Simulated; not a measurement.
## Geometry relaxation, with input and output: H$_{2}$

The run: geometry relaxation of H$_{2}$. Method and program: RKS PBE0-D4/def2-TZVP.

Figures and captions count atoms from 1; the log counts them from 0 in places.

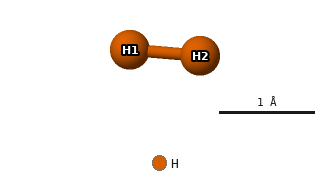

*The starting structure (ball-and-stick view, seen at a tilt; atoms are numbered from 1 in the order of the input).*

### Results in brief

```json
{"quantity": "outcome", "value": "converged"}
{"quantity": "total energy", "value": "−31.7903 eV"}
{"quantity": "mean-field energy", "value": "−31.7887 eV"}
{"quantity": "dispersion energy", "value": "−0.0016 eV"}
{"quantity": "SCF solution under orbital rotations", "value": "stable"}
{"quantity": "largest force (length of the vector) at the end", "value": "0.003 eV/Å"}
{"quantity": "dipole moment", "value": "0.00 D"}
{"quantity": "hardware", "value": "8 threads of Arm Neoverse V1, 23 GiB of memory available, shared host"}
{"quantity": "peak memory", "value": "0.61 GiB"}
```

### Input file
```yaml
crystal:
  periodic: [false, false, false]
  atoms:
    - {symbol: H, position_ang: [1.139432, -2.869179, 0.444490]}
    - {symbol: H, position_ang: [0.771309, -2.335586, 0.821717]}
basis:
  gaussian: {orbitals: def2-TZVP}
hamiltonian: {xc: pbe0, dispersion: d4}
relax: {f_tol: 0.005, max_steps: 200}
```

Command:
```bash
dft run in.yaml --threads 8 --pin off --events-out ev --progress --plain --max-ram 19148MiB
```

### Output
```
Functional definition: PBE0
  name "PBE0"
  cite "Adamo & Barone, J. Chem. Phys. 110, 6158 (1999) doi:10.1063/1.478522"
  cite "Perdew, Burke & Ernzerhof, Phys. Rev. Lett. 77, 3865 (1996) doi:10.1103/PhysRevLett.77.3865"
  parent pbe
  parameter a = 0.25
  parameter kappa = 0.804
  parameter beta = 0.06672455060314922
  exchange = (1 - a)*pbe_x(kappa = kappa, mu = beta*pi^2/3) + a*exact_x
  correlation = pbe_c(beta = beta)
88 factors; their error is unknown
mean field evaluation 1: about -31.7051 eV, gradient 5.0e0 eV
mean field evaluation 2: about -31.7885 eV, gradient 7.3e-1 eV
mean field evaluation 4: about -31.7884 eV, gradient 5.9e-2 eV
mean field evaluation 8: about -31.7884 eV, gradient 1.7e-5 eV
mean field -31.78837794 eV, -1.1682013423 hartree, gradient 1.7e-5 eV, S^2 0.000000; 0 other end points of the search recorded, 0 dependent functions left out
the calculation of the forces begins
reference -31.78839383 eV, -1.1682019262 hartree; 1, 1 occupied and 11, 11 virtual orbitals, 88 factors
relax step   1: F+E_penalty+E_count = -31.78998587 eV  Δ(F+E_penalty+E_count) = +0.000e0 eV  max|allowed force component| = 9.916e-2 eV/Å  Δτ_max = 0.0000 Å  (15 SCF iters, accepted)
these checks for a lower state are left out or cut short: starts, cluster_reference, orbital_swaps, neighbouring_geometries, increment
88 factors; their error is unknown
mean field evaluation 16: about -31.7887 eV, gradient 8.2e-6 eV
mean field -31.78865264 eV, -1.1682114375 hartree, gradient 8.2e-6 eV, S^2 0.000000; 0 other end points of the search recorded, 0 dependent functions left out
the calculation of the forces begins
reference -31.78866851 eV, -1.1682120205 hartree; 1, 1 occupied and 11, 11 virtual orbitals, 88 factors
relax step   2: F+E_penalty+E_count = -31.79025921 eV  Δ(F+E_penalty+E_count) = -2.733e-4 eV  max|allowed force component| = 1.835e-3 eV/Å  Δτ_max = 0.0019 Å  (18 SCF iters, accepted)
88 factors; their error is unknown
mean field -31.78865264 eV, -1.1682114375 hartree, gradient 8.1e-6 eV, S^2 0.000000; 1 other end points of the search recorded, 0 dependent functions left out
the calculation of the forces begins
reference -31.78866851 eV, -1.1682120205 hartree; 1, 1 occupied and 11, 11 virtual orbitals, 88 factors
Total energy: -31.79027507 eV, -1.1682710606 hartree
Atom 0 at     1.138491    -2.867814     0.445455 Å, force    -0.001266     0.001835     0.001297 eV/Å
Atom 1 at     0.772250    -2.336951     0.820752 Å, force     0.001266    -0.001835    -0.001297 eV/Å
Dipole moment:     0.000000    -0.000000    -0.000000 e Å
```

### Trajectory as extended XYZ (Å, eV, eV/Å), 2 frames, from step=1 to step=2
```
2
Properties=species:S:1:pos:R:3:forces:R:3 step=1 energy=-31.78999
H     1.1394   -2.8692    0.4445   -0.0684   0.0992   0.0701
H     0.7713   -2.3356    0.8217    0.0684  -0.0992  -0.0701
2
Properties=species:S:1:pos:R:3:forces:R:3 step=2 energy=-31.79026
H     1.1385   -2.8678    0.4455   -0.0013   0.0018   0.0013
H     0.7722   -2.3370    0.8208    0.0013  -0.0018  -0.0013
```

Time and hardware: the PBE0-D4/def2-TZVP relaxation behind this (2 atoms in its input) needed 0.15 s of wall time on 8 threads of Arm Neoverse V1. The machine was shared, so the time is rough. The program was a development build.
